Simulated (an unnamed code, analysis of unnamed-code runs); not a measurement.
# Si (Fd-3m): the host for defect calculations

Aim: the runs on the perfect crystal Si (Fd-3m) that a defect calculation needs first.

Calculated with the unnamed code; plane-wave PAW DFT, PBE; relaxation of the host's cell and atoms, in the first sound run; inputs show where later runs differ.

**Measured values to reproduce.**

For Si, diamond cubic (unstructured n-type silicon wafer, reference for black silicon, 300 K), “Enhanced near-infrared absorber: two-step fabricated structured black silicon and its device application” (2018, pmc:6179974) gives, by absorptance spectroscopy with Tauc analysis: band gap (indirect optical gap from Tauc plot of Kubelka-Munk function) 1.12 eV [Extrapolated Tauc tangent of Kubelka-Munk function at room temperature; phonon-assisted …].

## Step 1: The structure

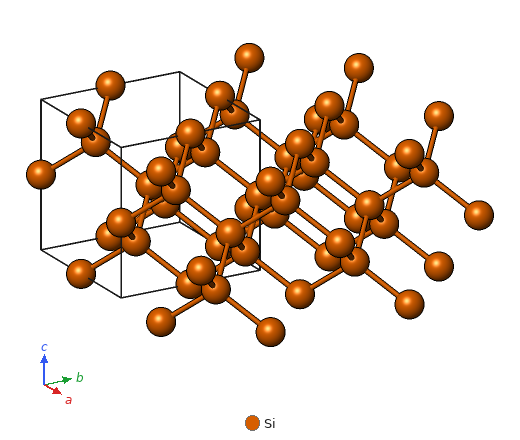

The starting structure, seen from a free direction (silicon orange). 2×2×1 cells are drawn. This picture shows the conventional cell, with its axes. Some periodic images of atoms are drawn too.

## Step 2: Host cell relaxation

Cell and atoms are relaxed together, until forces and stress fall under their thresholds.

Contents of cell/input.yaml:

```yaml
crystal:
  lattice:
    - [0.0, 2.7163948, 2.7163948]
    - [2.7163948, 0.0, 2.7163948]
    - [2.7163948, 2.7163948, 0.0]
  atoms:
    - { symbol: Si, position: [0.0, 0.0, 0.0] }
    - { symbol: Si, position: [0.25, 0.25, 0.25] }
basis:
  ecutwfc: 420
  xc_grid: 2
hamiltonian:
  xc: pbe
kpoints:
  mp_grid: { grid: [9, 9, 9] }
scf:
  occupations: { method: fixed }
  max_iter: 100
relax:
  f_tol: 0.005
  max_steps: 60
  cell: {}
output:
  forces: true
  stress: true
checkpoint:
  write: "../cell.run"
  compress: false
  write_wavefunctions: false
  write_every: 100000
```

Launch:

```console
dft run input.yaml --threads 12 --pin off --max-ram 56524MiB --backend cuda --events-out ev --progress --plain --runs-dir out
```

Numbers of over 12 decimals in the logs are rounded to 6 here.

What it wrote:

```text
Engine: dft, aarch64-unknown-linux-gnu
[...]
Pseudopotential: Si, paw, valence charge 4, recommended cutoff 420 eV (normal), Si.paw
Functional definition: PBE
[...]
Crystal: 2 atoms, lattice volume = 40.087 Å³
Basis set: ecut = 420 eV, 749 PW (Γ), exchange–correlation on 54×54×54 points (8 copies of the dense FFT grid, shifted against one another)
Bands: 8, of which v1, the nominal top of the filled ones, is band 4 counted from 1 (3 counted from 0)
[...]
Space group: Fd-3m (ITA 227), of the structure as read, at distance tolerance 3.4e-5 Å
k-points: 35 of 729
[...]
Functional: x = pbe(κ = 0.804, μ = 0.219515), c = pbe(β = 0.066725)
SCF iter   1: F=—  HF=-1271.613409 eV  |F-HF|=—  |Δ(HF+E_count)|=         —  Δρ=1.11e-3  dr2=2.65e-4  ethr=1.77e-3  ⟨swp⟩=4.1  Hψ=2012  notcnv=0  defer=60
[...]
SCF 4 converged in 4 iterations: F = -1271.618702 eV  dr2 = 2.80e-12
relax step   4: F+E_penalty+E_count = -1271.61870216 eV  Δ(F+E_penalty+E_count) = -1.335e-4 eV  max|allowed force component| = 8.558e-17 eV/Å  Δτ_max = 0.0000 Å  P = +0.021 GPa  Ω = 40.913 Å³  stress  [...]
basis re-selected at this cell: Δ(F+E_penalty+E_count) = -1.335e-4 eV, ΔP = +0.006 GPa vs the last step (what re-selecting the basis moved, of the pressure what is left beyond the Pulay correction tha [...]
SCF converged after 4 iterations
Free energy (F): -1271.618702 eV
[...]
Fermi energy:    6.005787 eV
--- Per-component energies (eV) ---
[...]
--- Forces (eV/Å), atoms counted from 1 ---
[...]
--- Stress (GPa, compression-positive) ---
        0.020797       0.000000      -0.000000
        0.000000       0.020797       0.000000
       -0.000000      -0.000000       0.020797
  P = ⅓ Tr σ = 0.0208 GPa (0.208 kbar)
--- Band table (eV; the first three rows and the last of 35) ---
[...]
--- Relaxed structure (3 steps of the walk, 3 accepted, 1 SCFs on fresh bases) ---
[...]
```

The job ended after 2.1 s (1 × NVIDIA GB200 with 12 threads of Arm Neoverse V2, shared host; peak memory 1 GiB).

Step by step:

```
step  energy less that of the first step (eV)  largest force component (eV/Å)  pressure (GPa)  volume (Å³)
   1                                   0.0000                          0.0000            1.91        40.09
   2                                  -0.0045                          0.0000            0.46        40.71
   3                                  -0.0048                          0.0000            0.01        40.91
  4*                                  -0.0049                          0.0000            0.02        40.91
```

Relaxation steps marked * repeat the geometry before them on a plane-wave basis chosen anew for their cell, so energy and pressure can jump there.

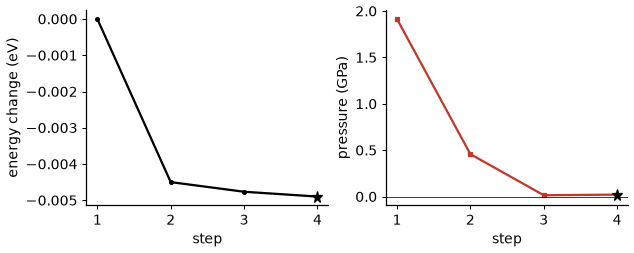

Energy and pressure along the relaxation. Stars mark steps on a basis chosen anew.

```
conventional cell, symmetrised  before  after  change
                         a (Å)   5.433  5.470  +0.7 %
                         b (Å)   5.433  5.470  +0.7 %
                         c (Å)   5.433  5.470  +0.7 %
              volume (Å³/atom)   20.04  20.46  +2.1 %
```

The relaxed structure:

```
Si
1.0
     0.00000    2.73491    2.73491
     2.73491    0.00000    2.73491
     2.73491    2.73491    0.00000
Si
2
Direct
  0.00000 0.00000 0.00000
  0.25000 0.25000 0.25000
```

Numbers from this step:

* pressure: 0.02080 GPa

The relaxation ends with a pressure of 0.02 GPa.

## Step 3: Dielectric tensors of the host

The response to a uniform electric field gives the electronic dielectric tensor.

This step: plane-wave PAW DFPT, PBE; dielectric tensors, Born charges and zone-centre modes of the host (unnamed code).

Contents of eps/input.yaml:

```yaml
crystal:
  lattice:
    - [0.0, 2.7349101877, 2.7349101877]
    - [2.7349101877, 0.0, 2.7349101877]
    - [2.7349101877, 2.7349101877, 0.0]
  atoms:
    - { symbol: Si, position: [0.0, 0.0, 0.0] }
    - { symbol: Si, position: [0.25, 0.25, 0.25] }
basis:
  ecutwfc: 420
hamiltonian:
  xc: pbe
kpoints:
  mp_grid: { grid: [8, 8, 8] }
scf:
  occupations: { method: fixed }
  max_iter: 100
phonons:
  method: dfpt
  dielectric: true
  rigid_motions: translations
```

What it wrote:

```text
[...]
Crystal: 2 atoms, lattice volume = 40.913 Å³
Basis set: ecut = 420 eV, 821 PW (Γ), exchange–correlation on 64×64×64 points (8 copies of the dense FFT grid, shifted against one another)
Bands: 8, of which v1, the nominal top of the filled ones, is band 4 counted from 1 (3 counted from 0)
[...]
k-points: 95 of 512 (irreducible under 4 space group operations, time reversal used)
[...]
SCF iter   1: F=—  HF=-1271.616145 eV  |F-HF|=—  |Δ(HF+E_count)|=         —  Δρ=1.21e-3  dr2=3.75e-4  ethr=1.77e-3  ⟨swp⟩=4.2  Hψ=5493  notcnv=0  defer=172
[...]
SCF iter   2: F=—  HF=-1271.616478 eV  |F-HF|=—  |Δ(HF+E_count)|=   3.34e-4  Δρ=5.24e-4  dr2=6.41e-5  ethr=4.69e-6  ⟨swp⟩=2.1  Hψ=2048  notcnv=0  defer=180
[...]
SCF iter   2: F=—  HF=-1271.619994 eV  |F-HF|=—  |Δ(HF+E_count)|=   4.60e-7  Δρ=4.73e-5  dr2=8.55e-7  ethr=6.88e-8
SCF iter   3: F=-1271.619994 eV  HF=-1271.619994 eV  |F-HF|=6.09e-9  |Δ(HF+E_count)|=   1.01e-7  Δρ=4.94e-6  dr2=5.80e-9  ethr=1.07e-8
SCF 1 converged in 3 iterations: F = -1271.619994 eV  dr2 = 5.80e-9
[...]
WARN: field response: ε∞ stands inside a basis, on 8×8×8 points; the force constants stand on the 8×8×8 k-mesh, whose period is 11.16 times the interband length at k = (0.0000, 0.0000, 0.0000), direct [...]
SCF converged after 6 iterations
Free energy (F): -1271.616493 eV
[...]
Fermi energy:    6.006712 eV
[...]
--- Band table (eV; the first three rows and the last of 95) ---
[...]
--- Phonons (Γ-DFPT): 1 representative perturbation + reference, on 95 of 512 k-points (Σ response iterations 5) ---
  k mesh reduced under 4 symmetry operations, with k and −k counted as one. Each operation leaves every solved perturbation unchanged. A smaller set is not considered because the run solves the response to a homogeneous field
  ASR residual: 5.370e-6 → 0.000e0 eV/Å²; symmetrization residual: 1.227e-14 eV/Å²
  ASR residual per site (eV/Å²): 5.37e-6 5.37e-6
  Γ frequencies (cm⁻¹): 0.00 0.00 0.00 503.03 503.03 503.03
  ε∞ (high-frequency dielectric tensor):
       12.981663     0.000000    -0.000000
        0.000000    12.981663    -0.000000
       -0.000000    -0.000000    12.981663
  ε⁰ (static dielectric tensor: ions relaxed, cell fixed):
       12.981663     0.000000    -0.000000
        0.000000    12.981663    -0.000000
       -0.000000    -0.000000    12.981663
  ε⁰ − ε∞ (ionic part):
        0.000000    -0.000000     0.000000
       -0.000000     0.000000    -0.000000
        0.000000    -0.000000     0.000000
  softest optical mode at Γ: 503.03 cm⁻¹; the repairs (sum rule, projections) moved no ω² at Γ by more than (0.23 cm⁻¹)²
  Born effective charges Z* (e; rows j = field, columns β = displacement):
    site 0:
         0.00000   -0.00000    0.00000
        -0.00000    0.00000   -0.00000
         0.00000   -0.00000    0.00000
    site 1:
         0.00000    0.00000   -0.00000
         0.00000    0.00000    0.00000
        -0.00000    0.00000    0.00000
  Z* charge neutrality: 1.107e-3 e pre-enforcement
  solved inside a basis spanned on kpoints, on 8×8×8 k-points, its susceptibility summed on 12×12×12: ε∞ is read to err by 4.5e-2, Z* by 4.8e-3 e (field_mesh: kpoints solves on kpoints)
  optical modes at Γ without the LO–TO term, one row a degenerate level:
      ω (cm⁻¹)  modes    IR ((D/Å)²/amu)
        503.03      3             0.0000
  optical modes at Γ + LO–TO along q̂ = [1.0000, 0.0000, 0.0000]:
      ω (cm⁻¹)  modes    IR ((D/Å)²/amu)
        503.03      3             0.0000
  optical modes at Γ + LO–TO along q̂ = [0.0000, 1.0000, 0.0000]:
      ω (cm⁻¹)  modes    IR ((D/Å)²/amu)
        503.03      3             0.0000
  optical modes at Γ + LO–TO along q̂ = [0.0000, 0.0000, 1.0000]:
      ω (cm⁻¹)  modes    IR ((D/Å)²/amu)
        503.03      3             0.0000
[...]
```

It took 6.2 s on 1 × NVIDIA GB200 with 12 threads; peak memory 1.6 GiB.

Electronic dielectric tensor:

```
12.98  0.00  0.00
 0.00 12.98  0.00
 0.00  0.00 12.98
```

Static dielectric tensor:

```
12.98  0.00  0.00
 0.00 12.98  0.00
 0.00  0.00 12.98
```

The electronic dielectric tensor is isotropic, 12.98. The static dielectric tensor is isotropic, 12.98.

## Step 4: Primitive cell on a dense mesh

A dense mesh gives the host's converged energy, against which the supercell's sampling is tested.

This step: plane-wave PAW DFT, PBE; single point of the host's primitive cell on a dense mesh (unnamed code).

Contents of dense/input.yaml:

```yaml
crystal:
  lattice:
    - [0.0, 2.7349101877, 2.7349101877]
    - [2.7349101877, 0.0, 2.7349101877]
    - [2.7349101877, 2.7349101877, 0.0]
  atoms:
    - { symbol: Si, position: [0.0, 0.0, 0.0] }
    - { symbol: Si, position: [0.25, 0.25, 0.25] }
basis:
  ecutwfc: 420
  xc_grid: 2
hamiltonian:
  xc: pbe
kpoints:
  mp_grid: { grid: [9, 9, 9] }
scf:
  occupations: { method: fermi_dirac, width: 0.01 }
  max_iter: 80
```

What it wrote:

```text
[...]
Crystal: 2 atoms, lattice volume = 40.913 Å³
Basis set: ecut = 420 eV, 821 PW (Γ), exchange–correlation on 54×54×54 points (8 copies of the dense FFT grid, shifted against one another)
Bands: 8, of which v1, the nominal top of the filled ones, is band 4 counted from 1 (3 counted from 0)
[...]
k-points: 35 of 729
[...]
SCF iter   1: F=—  HF=-1271.618286 eV  |F-HF|=—  |Δ(HF+E_count)|=         —  Δρ=1.27e-3  dr2=4.18e-4  ethr=1.77e-3  ⟨swp⟩=5.8  Hψ=2553  notcnv=0
[...]
SCF iter   2: F=—  HF=-1271.618688 eV  |F-HF|=—  |Δ(HF+E_count)|=   4.02e-4  Δρ=5.37e-4  dr2=6.91e-5  ethr=5.23e-6  ⟨swp⟩=2.2  Hψ=834  notcnv=0
[...]
SCF iter   5: F=-1271.618702 eV  HF=-1271.618702 eV  |F-HF|=9.09e-11  |Δ(HF+E_count)|=   2.42e-8  Δρ=5.21e-7  dr2=6.66e-11  ethr=2.12e-10  ⟨swp⟩=2.0  Hψ=418  notcnv=0
SCF iter   6: F=-1271.618702 eV  HF=-1271.618702 eV  |F-HF|=9.09e-13  |Δ(HF+E_count)|=  1.00e-10  Δρ=1.19e-7  dr2=3.36e-12  ethr=1.00e-12  ⟨swp⟩=1.0  Hψ=837  notcnv=0
SCF 1 converged in 6 iterations: F = -1271.618702 eV  dr2 = 3.36e-12
[...]
SCF converged after 6 iterations
Free energy (F): -1271.618702 eV
[...]
Fermi energy:    6.313322 eV
[...]
```

Wall time 1.4 s (1 × NVIDIA GB200 with 12 threads); peak memory 1 GiB; 1.6 s of CPU time.

Reading the cycles: dr2 is the Hartree energy of the density residual (eV), the measure of convergence; HF is the Harris–Foulkes estimate of the energy, which meets the free energy F at convergence.

## Step 5: Self-consistent run

This step: plane-wave PAW DFT, PBE; single point of the defect-free supercell, a test of its k-points (unnamed code).

System of this step: Si (Fd-3m). The cell holds 216 atoms: 216 Si. Its edges and angles: a = 16.409 Å, b = 16.409 Å, c = 16.409 Å, α = 90.0°, β = 90.0°, γ = 90.0°.

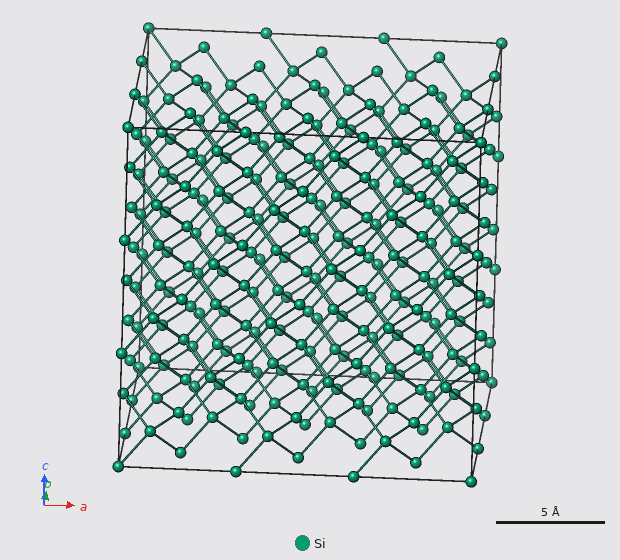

The cell of this step (silicon teal). Bonds to atoms that aren't drawn are left out. Some periodic images of atoms are drawn too.

Contents of pristine.sampling/input.yaml:

```yaml
crystal:
  lattice:
    - [16.409461126, 0.0, 0.0]
    - [0.0, 16.409461126, 0.0]
    - [0.0, 0.0, 16.409461126]
  atoms:
    - { symbol: Si, position: [0.0, 0.0, 0.0] }
    - { symbol: Si, position: [0.0, 0.1666666667, 0.1666666667] }
    - { symbol: Si, position: [0.1666666667, 0.0, 0.1666666667] }
    - { symbol: Si, position: [0.1666666667, 0.1666666667, 0.0] }
    - { symbol: Si, position: [0.0833333333, 0.0833333333, 0.0833333333] }
    - { symbol: Si, position: [0.0833333333, 0.25, 0.25] }
    - { symbol: Si, position: [0.25, 0.0833333333, 0.25] }
    - { symbol: Si, position: [0.25, 0.25, 0.0833333333] }
    - { symbol: Si, position: [0.0, 0.0, 0.3333333333] }
    - { symbol: Si, position: [0.0, 0.1666666667, 0.5] }
    - { symbol: Si, position: [0.1666666667, 0.0, 0.5] }
    - { symbol: Si, position: [0.1666666667, 0.1666666667, 0.3333333333] }
    - { symbol: Si, position: [0.0833333333, 0.0833333333, 0.4166666667] }
    - { symbol: Si, position: [0.0833333333, 0.25, 0.5833333333] }
    - { symbol: Si, position: [0.25, 0.0833333333, 0.5833333333] }
    - { symbol: Si, position: [0.25, 0.25, 0.4166666667] }
    - { symbol: Si, position: [0.0, 0.0, 0.6666666667] }
    - { symbol: Si, position: [0.0, 0.1666666667, 0.8333333333] }
    - { symbol: Si, position: [0.1666666667, 0.0, 0.8333333333] }
    - { symbol: Si, position: [0.1666666667, 0.1666666667, 0.6666666667] }
    - { symbol: Si, position: [0.0833333333, 0.0833333333, 0.75] }
    - { symbol: Si, position: [0.0833333333, 0.25, 0.9166666667] }
    - { symbol: Si, position: [0.25, 0.0833333333, 0.9166666667] }
    - { symbol: Si, position: [0.25, 0.25, 0.75] }
    - { symbol: Si, position: [0.0, 0.3333333333, 0.0] }
    - { symbol: Si, position: [0.0, 0.5, 0.1666666667] }
    - { symbol: Si, position: [0.1666666667, 0.3333333333, 0.1666666667] }
    - { symbol: Si, position: [0.1666666667, 0.5, 0.0] }
    - { symbol: Si, position: [0.0833333333, 0.4166666667, 0.0833333333] }
    - { symbol: Si, position: [0.0833333333, 0.5833333333, 0.25] }
[... 180 atom lines left out ...]
    - { symbol: Si, position: [0.8333333333, 0.6666666667, 0.8333333333] }
    - { symbol: Si, position: [0.8333333333, 0.8333333333, 0.6666666667] }
    - { symbol: Si, position: [0.75, 0.75, 0.75] }
    - { symbol: Si, position: [0.75, 0.9166666667, 0.9166666667] }
    - { symbol: Si, position: [0.9166666667, 0.75, 0.9166666667] }
    - { symbol: Si, position: [0.9166666667, 0.9166666667, 0.75] }
basis:
  ecutwfc: 420
  xc_grid: 2
hamiltonian:
  xc: pbe
kpoints:
  mp_grid: { grid: [1, 1, 1] }
scf:
  occupations: { method: fermi_dirac, width: 0.01 }
  max_iter: 80
```

What it wrote:

```text
[...]
Crystal: 216 atoms, lattice volume = 4418.582 Å³
Basis set: ecut = 420 eV, 86407 PW (Γ), exchange–correlation on 240×240×240 points (8 copies of the dense FFT grid, shifted against one another)
Bands: 648, of which v1, the nominal top of the filled ones, is band 432 counted from 1 (431 counted from 0)
[...]
k-points: 1
[...]
SCF iter   1: F=—  HF=-137331.810924 eV  |F-HF|=—  |Δ(HF+E_count)|=         —  Δρ=8.91e-4  dr2=1.74e-2  ethr=1.77e-3  ⟨swp⟩=6.0  Hψ=2987  notcnv=0  defer=93
[...]
SCF iter   2: F=—  HF=-137331.838303 eV  |F-HF|=—  |Δ(HF+E_count)|=   2.74e-2  Δρ=4.61e-4  dr2=4.91e-3  ethr=2.02e-6  ⟨swp⟩=3.0  Hψ=1100  notcnv=0  defer=204
[...]
automatic band count: iteration 3 solves 500 bands in place of 648: the levels show a gap, and the empty bands left out lie too high to hold charge; the band table lists the bands solved (type scf.n_e [...]
[...]
SCF iter   5: F=-137331.840803 eV  HF=-137331.840803 eV  |F-HF|=1.11e-7  |Δ(HF+E_count)|=   5.06e-6  Δρ=4.22e-6  dr2=9.07e-7  ethr=4.52e-9  ⟨swp⟩=2.0  Hψ=876  notcnv=0  defer=56
SCF iter   6: F=-137331.840803 eV  HF=-137331.840803 eV  |F-HF|=1.98e-9  |Δ(HF+E_count)|=   1.49e-8  Δρ=6.38e-7  dr2=3.36e-8  ethr=1.05e-10  ⟨swp⟩=1.0  Hψ=1380  notcnv=0
SCF 1 converged in 6 iterations: F = -137331.840803 eV  dr2 = 3.36e-8
[...]
SCF converged after 6 iterations
Free energy (F): -137331.840803 eV
[...]
Fermi energy:    6.383028 eV
[...]
```

Run time: 2.1 s. Hardware: 1 × NVIDIA GB200 with 12 threads; peak memory 1.6 GiB; 4.7 s of CPU time.

Numbers from this step:

* energy over dense mesh: 0.01379 eV/atom

## Step 6: Outcome

| Quantity | Value |
| --- | --- |
| primitive cell vectors, lengths | 3.868, 3.868, 3.868 Å |
| electronic dielectric constant | 12.98 |
| static dielectric constant | 12.98 |
| gap on the k-mesh of the response run (PBE) | 0.65 eV |
| energy an atom at the zone centre alone less that on the dense mesh | 0.014 eV |

In words: Step 2: The cell grew by 2.1 % in volume. The k-mesh can miss the band edges, so this gap is an upper bound at this level. All at zero temperature.

Calculation against experiment:

| quantity | measured | PBE |
| --- | --- | --- |
| band gap (gap on the k-mesh) (eV) | 1.12 | 0.62 (-0.50 eV) |

Measured values from pmc:6179974 (2018).

How well it matches: The band gap is off by -0.50 eV. Local and semilocal functionals usually give gaps below the measured ones. The computed gap is read on a k-mesh, which can miss the band edges. An optical gap can lie under the band gap by the exciton's binding. Zero-point and thermal motion shift the measured gap.

[Logs are printed without paths, hosts, clocks, repeated set-up lines and the standing remarks that a program may print on its own settings, such as how far it seeks lower states.]

[Hosts, paths, dates, database ids (printed as entryN), source tags and the programs' standing remarks are cut or masked in the printed files.]

[Runs of the host that timed out are not shown.]

[For some hosts the program warned that the k-mesh of the response run may be too coarse for force constants and the static dielectric constant; such warnings are not always shown.]
